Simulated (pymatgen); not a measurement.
# Na₂Si₂O₅ with part of its Na replaced by Li

Na₂Si₂O₅ (space group Pca2₁, No. 29), a = 9.536 Å, b = 5.651 Å and c = 8.464 Å (computed by DFT). Kinematic patterns for neutrons of 2.52 Å, with 30 % of the Na atoms replaced at random by Li. Each pattern is scaled to its strongest line.

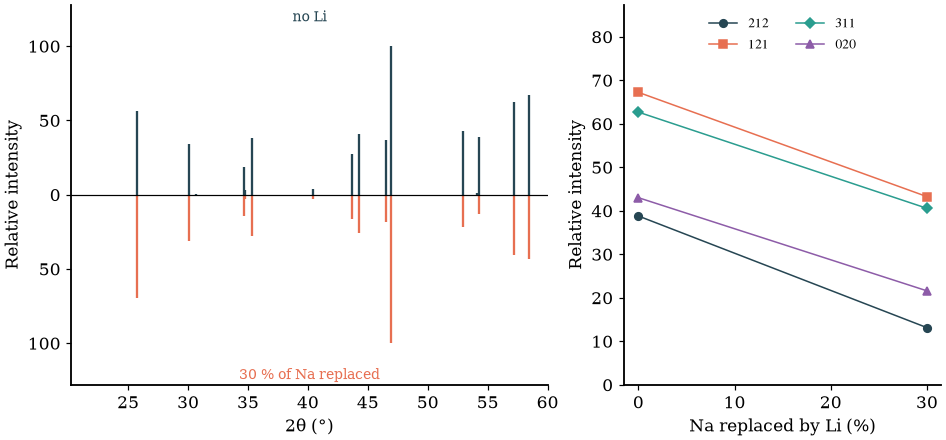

(212) at 54.30° changes most, from 39 % of the strongest line to 13 %. For neutrons Na has a scattering length of 3.6 fm and Li one of −1.9 fm, so the site's average goes to 2.0 fm. The cell was kept fixed, so the lines stay where they are; in a real solid solution the lattice constants would change too and shift them. The structure is taken as given: this run doesn't tell whether it is the form that the compound takes at room conditions.

Measured cost of the runs behind these results (pymatgen, neutron powder pattern, Na2Si2O5): 2 runs, 2.5 to 2.7 s each, on 1 thread of Arm Neoverse N1, shared host.
